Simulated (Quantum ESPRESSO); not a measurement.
**Zn: geometry relaxation (part 1 of 3)**

System: Zn (slab, 5 atoms in the cell).
Method: Kohn-Sham DFT of a periodic cell, PW91, GBRV 1.5 PBE, no spin polarisation (Quantum ESPRESSO 7.5).

The structure derives from a Materials Project entry.

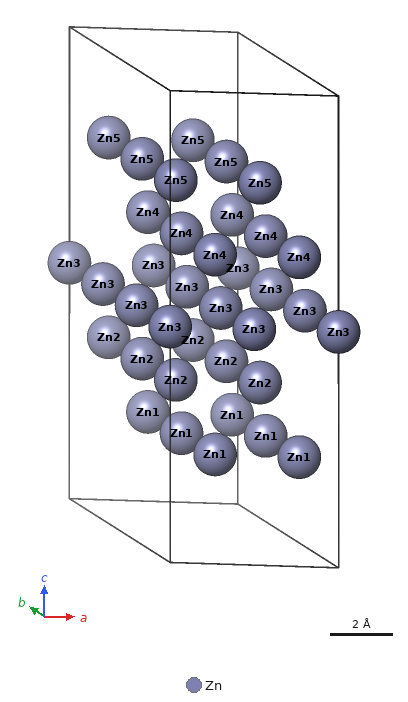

Figure 1. The starting structure (spheres-only view of the 2 × 3 repeat of the cell, with the vacuum cut short, seen slightly off an axis; atoms are numbered from 1 in the order of the input). An atom can appear more than once, as a periodic image.

**Results in brief**

```tsv
quantity	value
outcome	converged
electrons treated	100
free energy	−31410.6439 eV
Fermi energy	−4.217 eV
gap on the k-point mesh	none (metallic)
final volume	160.97 Å³
largest force (length of the vector) at the end	0.024 eV/Å
hardware	2 threads of Arm Neoverse V1, 24 GiB of memory available, shared host
wall time	23 min (CPU time 45 min)
peak memory	0.36 GiB
```

**Remarks**

Further notes kept with the run: potentials made for another functional. Notes on the run: SCF correction compared to forces is large; integrated real space q too different from target q; negative rho. Points of doubt noted for this run: coarse mesh; potentials made for another functional; real space augmentation costs some mev and hundredths of ev per a.

**The input**
```
&CONTROL
  calculation = 'relax'
  prefix = 'pwscf'
  outdir = './tmp'
  pseudo_dir = './pseudo'
  tprnfor = .true.
  disk_io = 'low'
  nstep = 30
  forc_conv_thr = 0.001
  etot_conv_thr = 0.0001
  max_seconds = 2720
/
&SYSTEM
  ibrav = 0
  nat = 5
  ntyp = 2
  ecutwfc = 50
  ecutrho = 250
  nbnd = 64
  input_dft = 'pw91'
  occupations = 'smearing'
  smearing = 'mv'
  degauss = 0.01469973
  assume_isolated = 'esm'
  esm_bc = 'bc1'
/
&ELECTRONS
  conv_thr = 1d-07
  electron_maxstep = 150
  mixing_beta = 0.3
  mixing_mode = 'local-TF'
  tqr = .true.
/
&IONS
  upscale = 10
  ion_dynamics = 'bfgs'
/
ATOMIC_SPECIES
Zn    65.3800 zn_pbe_v1.uspp.F.UPF
Zn9   65.3800 zn_pbe_v1.uspp.F.UPF
CELL_PARAMETERS angstrom
   2.7786128662    0.0000000000    0.0000000000
  -1.3893064331    2.4063493294    0.0000000000
   0.0000000000    0.0000000000   24.0749116200
ATOMIC_POSITIONS crystal
Zn9    0.6666666667    0.3333333333   -0.1884723766  0 0 0
Zn9    0.3333333333    0.6666666667   -0.0942361883  0 0 0
Zn     0.0000000000    0.0000000000    0.0000000000
Zn     0.6666666667    0.3333333333    0.0942361883
Zn     0.3333333333    0.6666666667    0.1884723766
K_POINTS automatic
7 7 1 0 0 0
```

Run as:
```bash
OMP_NUM_THREADS=1 mpirun -n 2 pw.x -nk 2 -in pw.in > pw.out
```

**What the program printed**
```
This program is part of the open-source Quantum ESPRESSO suite
     for quantum simulation of materials; please cite
         "P. Giannozzi et al., J. Phys.:Condens. Matter 21 395502 (2009);
         "P. Giannozzi et al., J. Phys.:Condens. Matter 29 465901 (2017);
         "P. Giannozzi et al., J. Chem. Phys. 152 154105 (2020);
          URL
     in publications or presentations arising from this work. More details at

     IMPORTANT: XC functional enforced from input :
     Exchange-correlation= PW91
                           (   1   4   2   2   0   0   0)
     Any further DFT definition will be discarded
     Please, verify this is what you really want

     Message from routine setup:
     using ibrav=0 with symmetry is DISCOURAGED, use correct ibrav instead

     K-points division:     npool     =       2
     Subspace diagonalization in iterative solution of the eigenvalue problem:
     a serial algorithm will be used

     G-vector sticks info
     --------------------
     sticks:   dense  smooth     PW     G-vecs:    dense   smooth      PW
     Sum         475     379    121                72451    51895    8729

     Using Slab Decomposition

     bravais-lattice index     =            0
     lattice parameter (alat)  =       5.2508  a.u.
     unit-cell volume          =    1086.2956 (a.u.)^3
     number of atoms/cell      =            5
     number of atomic types    =            2
     number of electrons       =       100.00
     number of Kohn-Sham states=           64
     kinetic-energy cutoff     =      50.0000  Ry
     charge density cutoff     =     250.0000  Ry
     scf convergence threshold =      1.0E-07
     mixing beta               =       0.3000
     number of iterations used =            8  local-TF  mixing
     energy convergence thresh.=      1.0E-04
     force convergence thresh. =      1.0E-03
     Exchange-correlation= PW91
                           (   1   4   2   2   0   0   0)
     nstep                     =           30

     Effective Screening Medium Method
     =================================
     Boundary Conditions: Vacuum-Slab-Vacuum
     total charge in unit cell        =   0.0000
     grid points for fit at edges     =        4

     celldm(1)=   5.250817  celldm(2)=   0.000000  celldm(3)=   0.000000
     celldm(4)=   0.000000  celldm(5)=   0.000000  celldm(6)=   0.000000

     crystal axes: (cart. coord. in units of alat)
               a(1) = (   1.000000   0.000000   0.000000 )
               a(2) = (  -0.500000   0.866025   0.000000 )
               a(3) = (   0.000000   0.000000   8.664363 )

     reciprocal axes: (cart. coord. in units 2 pi/alat)
               b(1) = (  1.000000  0.577350 -0.000000 )
               b(2) = (  0.000000  1.154701  0.000000 )
               b(3) = (  0.000000 -0.000000  0.115415 )

     PseudoPot. # 1 for Zn read from file:
     zn_pbe_v1.uspp.F.UPF
     Pseudo is Ultrasoft, Zval = 20.0
     Generated by new atomic code, or converted to UPF format
     Using radial grid of  943 points,  6 beta functions with:
                l(1) =   0
                l(2) =   0
                l(3) =   1
                l(4) =   1
                l(5) =   2
                l(6) =   2
     Q(r) pseudized with  8 coefficients,  rinner =    1.100   1.100   1.100
                                                       1.100   1.100

     PseudoPot. # 2 for Zn read from file:
     zn_pbe_v1.uspp.F.UPF
     Pseudo is Ultrasoft, Zval = 20.0
     Generated by new atomic code, or converted to UPF format
     Using radial grid of  943 points,  6 beta functions with:
                l(1) =   0
                l(2) =   0
                l(3) =   1
                l(4) =   1
                l(5) =   2
                l(6) =   2
     Q(r) pseudized with  8 coefficients,  rinner =    1.100   1.100   1.100
                                                       1.100   1.100

     atomic species   valence    mass     pseudopotential
     Zn               20.00    65.38000     Zn( 1.00)
     Zn9              20.00    65.38000     Zn( 1.00)

      6 Sym. Ops. (no inversion) found

   Cartesian axes

     site n.     atom                  positions (alat units)
         1        Zn9    tau(   1) = (   0.5000000   0.2886751  -1.6329932  )
         2        Zn9    tau(   2) = (  -0.0000000   0.5773503  -0.8164966  )
         3        Zn     tau(   3) = (   0.0000000   0.0000000   0.0000000  )
         4        Zn     tau(   4) = (   0.5000000   0.2886751   0.8164966  )
         5        Zn     tau(   5) = (  -0.0000000   0.5773503   1.6329932  )

     number of k points=     8  Marzari-Vanderbilt smearing, width (Ry)=  0.0147
                       cart. coord. in units 2pi/alat
        k(    1) = (   0.0000000   0.0000000   0.0000000), wk =   0.0408163
        k(    2) = (   0.0000000   0.1649572   0.0000000), wk =   0.2448980
        k(    3) = (   0.0000000   0.3299144   0.0000000), wk =   0.2448980
        k(    4) = (   0.0000000   0.4948717   0.0000000), wk =   0.2448980
        k(    5) = (   0.1428571   0.2474358   0.0000000), wk =   0.2448980
        k(    6) = (   0.1428571   0.4123930   0.0000000), wk =   0.4897959
        k(    7) = (   0.1428571   0.5773503   0.0000000), wk =   0.2448980
        k(    8) = (   0.2857143   0.4948717   0.0000000), wk =   0.2448980

     Dense  grid:    72451 G-vectors     FFT dimensions: (  27,  27, 240)

     Smooth grid:    51895 G-vectors     FFT dimensions: (  24,  24, 216)
     Real space treatment of Q(r)

     Initializing real-space augmentation for DENSE grid
     Message from routine real_space_q:
     integrated real space q too different from target q
     Largest difference:   0.003906 for atom type # 1

     Initial potential from superposition of free atoms

     starting charge      99.9993, renormalised to     100.0000

     negative rho (up, down):  6.938E-05 0.000E+00
     Starting wfcs are   65 randomized atomic wfcs

     Self-consistent Calculation

     iteration #  1     ecut=    50.00 Ry     beta= 0.30
     Davidson diagonalization with overlap
     c_bands:  2 eigenvalues not converged
     c_bands:  3 eigenvalues not converged
     ethr =  1.00E-02,  avg # of iterations = 11.6

     Threshold (ethr) on eigenvalues was too large:
     Diagonalizing with lowered threshold

     Davidson diagonalization with overlap
     c_bands:  1 eigenvalues not converged
     c_bands:  5 eigenvalues not converged
     c_bands:  3 eigenvalues not converged
     ethr =  1.03E-04,  avg # of iterations = 26.4

     negative rho (up, down):  1.410E-04 0.000E+00

     total energy              =   -2308.64260286 Ry
     estimated scf accuracy    <       0.11864245 Ry

     iteration #  2     ecut=    50.00 Ry     beta= 0.30
     Davidson diagonalization with overlap
     c_bands:  1 eigenvalues not converged
     ethr =  1.19E-04,  avg # of iterations =  7.5

     negative rho (up, down):  1.589E-04 0.000E+00

     total energy              =   -2308.62415955 Ry
     estimated scf accuracy    <       0.05707711 Ry

     iteration #  3     ecut=    50.00 Ry     beta= 0.30
     Davidson diagonalization with overlap
     ethr =  5.71E-05,  avg # of iterations =  2.2

     negative rho (up, down):  9.125E-05 0.000E+00

     total energy              =   -2308.63409997 Ry
     estimated scf accuracy    <       0.00577638 Ry

     iteration #  4     ecut=    50.00 Ry     beta= 0.30
     Davidson diagonalization with overlap
     c_bands:  3 eigenvalues not converged
     ethr =  5.78E-06,  avg # of iterations = 17.1

     negative rho (up, down):  8.578E-05 0.000E+00

     total energy              =   -2308.63738643 Ry
     estimated scf accuracy    <       0.00263570 Ry

     iteration #  5     ecut=    50.00 Ry     beta= 0.30
     Davidson diagonalization with overlap
     c_bands:  2 eigenvalues not converged
     ethr =  2.64E-06,  avg # of iterations = 10.2

     negative rho (up, down):  9.619E-05 0.000E+00

     total energy              =   -2308.63823269 Ry
     estimated scf accuracy    <       0.00006781 Ry

     iteration #  6     ecut=    50.00 Ry     beta= 0.30
     Davidson diagonalization with overlap
     c_bands:  1 eigenvalues not converged
     ethr =  6.78E-08,  avg # of iterations = 12.9

     negative rho (up, down):  1.073E-04 0.000E+00

     total energy              =   -2308.63849616 Ry
     estimated scf accuracy    <       0.00028053 Ry

     iteration #  7     ecut=    50.00 Ry     beta= 0.30
     Davidson diagonalization with overlap
     ethr =  6.78E-08,  avg # of iterations =  5.9

     negative rho (up, down):  1.106E-04 0.000E+00

     total energy              =   -2308.63838415 Ry
     estimated scf accuracy    <       0.00027402 Ry

     iteration #  8     ecut=    50.00 Ry     beta= 0.30
     Davidson diagonalization with overlap
     ethr =  6.78E-08,  avg # of iterations =  8.8

     negative rho (up, down):  1.234E-04 0.000E+00

     total energy              =   -2308.63844477 Ry
     estimated scf accuracy    <       0.00001059 Ry

     iteration #  9     ecut=    50.00 Ry     beta= 0.30
     Davidson diagonalization with overlap
     ethr =  1.06E-08,  avg # of iterations =  9.0

     negative rho (up, down):  1.331E-04 0.000E+00

     total energy              =   -2308.63843523 Ry
     estimated scf accuracy    <       0.00002131 Ry

     iteration # 10     ecut=    50.00 Ry     beta= 0.30
     Davidson diagonalization with overlap
     ethr =  1.06E-08,  avg # of iterations =  5.5

     negative rho (up, down):  1.746E-04 0.000E+00

     total energy              =   -2308.63838418 Ry
     estimated scf accuracy    <       0.00000644 Ry

[... 231 further cycles ...]
     iteration #  4     ecut=    50.00 Ry     beta= 0.30
     Davidson diagonalization with overlap
     ethr =  1.67E-10,  avg # of iterations =  7.2

     negative rho (up, down):  3.328E-04 0.000E+00

     total energy              =   -2308.63974608 Ry
     estimated scf accuracy    <       0.00000010 Ry

     iteration #  5     ecut=    50.00 Ry     beta= 0.30
     Davidson diagonalization with overlap
     ethr =  1.01E-10,  avg # of iterations =  1.0

     negative rho (up, down):  3.349E-04 0.000E+00

     total energy              =   -2308.63974476 Ry
     estimated scf accuracy    <       0.00000006 Ry

     iteration #  6     ecut=    50.00 Ry     beta= 0.30
     Davidson diagonalization with overlap
     ethr =  6.33E-11,  avg # of iterations =  1.5

     negative rho (up, down):  3.429E-04 0.000E+00

     End of self-consistent calculation

          k = 0.0000 0.0000 0.0000 (  6409 PWs)   bands (ev):

  -130.6480-130.6119-130.5169-130.4407-130.4078 -84.8011 -84.7839 -84.7839
   -84.7637 -84.7491 -84.7491 -84.6819 -84.6463 -84.6463 -84.6031 -84.5748
   -84.5748 -84.5715 -84.5419 -84.5419 -13.9575 -13.3151 -12.4837 -12.3316
   -12.2693 -11.6996 -11.6789 -11.6789 -11.6485 -11.6276 -11.6276 -11.5572
   -11.5572 -11.4723 -11.4723 -11.4228 -11.4228 -11.2919 -11.2919 -11.2657
   -11.2657 -11.2467 -11.1340 -11.1340 -11.0435 -11.0435 -11.0222 -11.0222
    -9.9181  -7.8468  -6.1088  -3.2964  -1.0669  -0.2372   0.9131   0.9592
     3.1883   3.4527   6.2052   6.5922   9.7690  10.2621  11.4048  11.4048

          k = 0.0000 0.1650 0.0000 (  6408 PWs)   bands (ev):

  -130.6478-130.6116-130.5167-130.4404-130.4075 -84.8007 -84.7870 -84.7847
   -84.7633 -84.7522 -84.7499 -84.6816 -84.6493 -84.6471 -84.6028 -84.5779
   -84.5756 -84.5712 -84.5449 -84.5427 -13.4261 -12.8164 -12.1861 -12.1177
   -12.0527 -11.7629 -11.7162 -11.6749 -11.6396 -11.6097 -11.5786 -11.5524
   -11.5248 -11.4918 -11.4795 -11.4345 -11.4059 -11.3666 -11.3421 -11.2799
   -11.2761 -11.2424 -11.1965 -11.1388 -11.1028 -11.0491 -11.0243 -10.7197
    -9.3718  -7.3795  -5.4100  -2.7741  -0.5657   0.2923   1.4372   1.4817
     3.7142   3.9505   6.1727   6.7126   6.8089   7.0969   7.9662   8.7459

          k = 0.0000 0.3299 0.0000 (  6482 PWs)   bands (ev):

  -130.6472-130.6111-130.5161-130.4399-130.4070 -84.8000 -84.7940 -84.7866
   -84.7626 -84.7591 -84.7518 -84.6810 -84.6563 -84.6490 -84.6022 -84.5848
   -84.5775 -84.5706 -84.5518 -84.5445 -12.3461 -12.1501 -12.0693 -12.0129
   -11.9356 -11.8553 -11.8110 -11.6604 -11.6319 -11.6072 -11.5250 -11.4612
   -11.4263 -11.4166 -11.3233 -11.3061 -11.2734 -11.2364 -11.2093 -11.1609
   -11.1383 -11.0861 -11.0643 -11.0389 -11.0159 -10.9756 -10.5111  -9.4136
    -7.8632  -5.9513  -3.5450  -1.2286   0.3735   0.9203   1.1559   1.8659
     2.2464   2.9817   3.0652   3.6952   5.0887   5.3112   5.6697   6.3208

          k = 0.0000 0.4949 0.0000 (  6496 PWs)   bands (ev):

  -130.6468-130.6106-130.5157-130.4394-130.4065 -84.7995 -84.7993 -84.7880
   -84.7646 -84.7620 -84.7532 -84.6805 -84.6617 -84.6504 -84.6017 -84.5902
   -84.5789 -84.5700 -84.5573 -84.5460 -12.2767 -12.2076 -12.1705 -12.1318
   -12.0269 -11.9679 -11.9246 -11.7197 -11.6697 -11.6436 -11.5774 -11.4525
   -11.3175 -11.2966 -11.2280 -11.1387 -11.1101 -11.0946 -11.0789 -11.0468
   -11.0279 -11.0005 -10.9314 -10.8687 -10.8347  -8.4806  -7.8758  -6.7658
    -5.3616  -4.5648  -4.0290  -3.2366  -2.4983  -1.1918  -0.5144   0.4789
     1.4959   2.8386   3.7189   4.4608   4.9979   5.1229   5.6639   5.7739

          k = 0.1429 0.2474 0.0000 (  6472 PWs)   bands (ev):
```
